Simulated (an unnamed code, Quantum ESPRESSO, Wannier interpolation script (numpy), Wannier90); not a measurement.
# IrPt: intrinsic spin Hall effect, part 3 of 3

How well does IrPt turn a charge current into a spin current?

Quantum ESPRESSO and Wannier90; PBE, plane waves, spinors with spin–orbit coupling; Wannier interpolation.

So far. Step 8 (Sums over the zone): The model follows the run's bands within 1.5 eV of the Fermi energy to 1.8 meV r.m.s. and 12 meV at worst, inside the 50 and 400 meV that were set as limits. Step 8 (Sums over the zone): On the meshes from coarse to fine the spin Hall component z:xy at 300 K reads 779, 739 and 743 (hbar/e) S/cm. The last step changes it by under 1 %, so at the Fermi energy the sum has settled for this model.

## (9) Spin Hall conductivity by postw90

Level of this step: PBE plane-wave DFT on spinors with spin-orbit coupling, PseudoDojo norm-conserving fully relativistic potentials; Wannier interpolation, rigid bands, intrinsic parts (Wannier90).

postw90 gives one component by its own formula, as a check of size and sign.

w.win reads:

```
(the same file with)
berry = true
berry_task = shc
shc_method = qiao
berry_kmesh = 14 14 14
shc_alpha = 3
shc_beta = 1
shc_gamma = 2
kubo_adpt_smr = false
kubo_smr_fixed_en_width = 0.1
fermi_energy_min = 22.8005
fermi_energy_max = 24.8005
fermi_energy_step = 0.1
```

Run with:

```bash
$ OMP_NUM_THREADS=1 mpirun -n 2 postw90.x w > shc.out
```

The program printed:

```text
[excerpt: banners, tables of k-points and intermediate centres left out]
                                    SYSTEM
                                    ------
                              Lattice Vectors (Ang)
                    a_1     1.392425   0.803917   4.499697
                    a_2    -1.392425   0.803917   4.499697
                    a_3     0.000000  -1.607834   4.499697
                   Unit Cell Volume:      30.22160  (Ang^3)
                        Reciprocal-Space Vectors (Ang^-1)
                    b_1     2.256203   1.302619   0.465452
                    b_2    -2.256203   1.302619   0.465452
                    b_3     0.000000  -2.605238   0.465452
 *----------------------------------------------------------------------------*
 |   Site       Fractional Coordinate          Cartesian Coordinate (Ang)     |
 +----------------------------------------------------------------------------+
 | ir   1   0.00000   0.00000   0.00000   |    0.00000   0.00000   0.00000    |
 | pt   1   0.50000   0.50000   0.50000   |    0.00000   0.00000   6.74955    |
 *----------------------------------------------------------------------------*
 *-------------------------------- POSTW90 -----------------------------------*
 |  Number of Wannier Functions               :                36             |
 |  Number of electrons per state             :                 1             |
 |  Scissor shift applied to conduction bands :             0.000             |
 |  Number of valence bands                   :       not defined             |
 |  Fermi energy     :      21 steps from   22.800 to   24.800 eV             |
 |  Output verbosity (1=low, 5=high)          :                 1             |
 |  Timing Level (1=low, 5=high)              :                 1             |
[... cut ...]
 +----------------------------------------------------------------------------+
 | Completeness relation is fully satisfied [Eq. (B1), PRB 56, 12847 (1997)]  |
 +----------------------------------------------------------------------------+
 |                  b_k Vectors (Ang^-1) and Weights (Ang^2)                  |
 |                  ----------------------------------------                  |
 |            No.         b_k(x)      b_k(y)      b_k(z)        w_b           |
 |            ---        --------------------------------     --------        |
 +----------------------------------------------------------------------------+
 |                           b_k Directions (Ang^-1)                          |
 |                           -----------------------                          |
 |            No.           x           y           z                         |
 |            ---        --------------------------------                     |
 +----------------------------------------------------------------------------+
 Reading restart information from file w.chk :
 written on   at 23:05:34 ... done
 Reading overlaps from w.mmn in get_AA_R
 Reading spin matrices from w.spn in get_SS_R : Created
 Reading spin matrices from w.spn in get_SHC_R : Created
 Reading overlaps from w.mmn in get_SHC_R
 Properties calculated in module  b e r r y
   * Spin Hall Conductivity
     Qiao's SHC (Phys.Rev.B 98.214402)
     Fermi energy scan
 Calculation started
 Interpolation grid: 14 14 14
 Using fixed smearing
       fixed smearing width    0.100 eV
 Output data files related to Spin Hall conductivity:
   * w-shc-fermiscan.dat
 All done: postw90 exiting
```

T = 0 K, mesh [14, 14, 14]. Table of spin Hall conductivity, y:zx by shift of the Fermi energy, zero at the Fermi energy typed for the model:

```
shift of the Fermi energy (eV)  spin Hall conductivity, y:zx ((hbar/e) S/cm)
                        -1.000                                          -249
                        -0.900                                         -62.8
                        -0.800                                          76.4
                        -0.700                                          95.4
                        -0.600                                         -65.7
                        -0.500                                          68.4
                        -0.400                                           101
                        -0.300                                           425
                        -0.200                                           661
                        -0.100                                          1069
                         0.000                                          1317
                         0.100                                          1474
                         0.200                                          1397
                         0.300                                          1449
                         0.400                                          1647
                         0.500                                          1615
                         0.600                                          1497
                         0.700                                          1515
                         0.800                                          1548
                         0.900                                          1506
                         1.000                                          1588
```

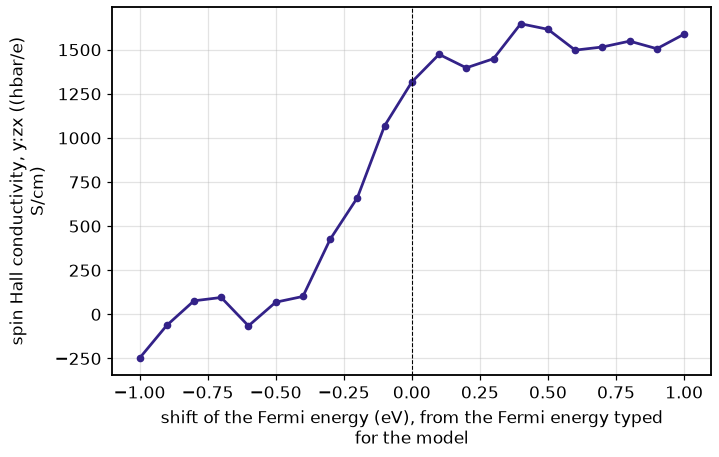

Spin Hall conductivity, y:zx, plotted against shift of the Fermi energy.

The scan is centred on the Fermi energy typed for the model. At zero temperature and on this coarse mesh it is a rough check: at zero shift it gives 1317, and the dense sum at 300 K gave 989 for this component. The two also damp close pairs of states differently (0.1 and 0.02 eV), which matters where spin–orbit splittings are that small.

## (10) By hand

The volume an atom is 15.11 Å³, and its cube root, d = 2.47 Å, serves as a length scale. One conductance quantum over that length gives (e²/h)/d = 3.874×10⁻⁵ S / 2.47×10⁻⁸ cm = 1568 S/cm. The computed 743 (ħ/e) × S/cm is 0.47 of that. For a sample with a resistivity of 50 μΩ cm (σ = 2×10⁴ S/cm, a value assumed for the example) the spin Hall angle, θ = (2e/ħ) σ_s/σ, would be 2 × 743/20000 = 7.4 %; authors who leave out the factor 2 quote half of that.

## (11) Summary of results

```yaml
spin_hall_conductivity_z_xy_spin_current_field_at_300_k: 743 (hbar/e) S/cm
orbital_hall_conductivity_z_xy_at_300_k_atom_centred_l_of_all_projected_shells: 2496 (hbar/e) S/cm
wannier_functions: 36, miss along the path 1.8 meV r.m.s. near the Fermi energy
```

In words: The spin Hall conductivity z:xy is 743 (hbar/e) S/cm, a sizeable value. Within ±1.0 eV this spin Hall component is largest in size, about 1756, with the Fermi energy shifted by 0.65 eV; away from zero shift the mesh wasn't checked. The largest component of the tensor is another one, x:yz with 1230 on the last mesh and 1243 on the one before. Along the transition series the intrinsic spin Hall conductivity tends to be negative up to about seven s and d electrons an atom and positive beyond, following the sign of L·S. This crystal has 9.5, and its sign follows the trend. Only the intrinsic part is computed; wherever there are carriers, scattering adds side-jump and skew parts of either sign. The cell comes from a database of computed structures and need not be a phase that has been made.

[Logs and program files are shortened in this print: banners, set-up blocks, solver, clock and traceback lines can be left out without a mark of their own.]

[Logs are printed without paths, hosts, clocks, repeated set-up lines and the standing remarks that a program may print on its own settings, such as how far it seeks lower states.]

[Hosts, paths, dates, database ids (printed as entryN), source tags and the programs' standing remarks are cut or masked in the printed files.]

[Where a cell is said to come from a database of computed structures, the database is the Materials Project.]

[Lattice constants of own cells that a recipe calls measured were typed without a cited source.]

[This study's Quantum ESPRESSO runs used version 7.5.]
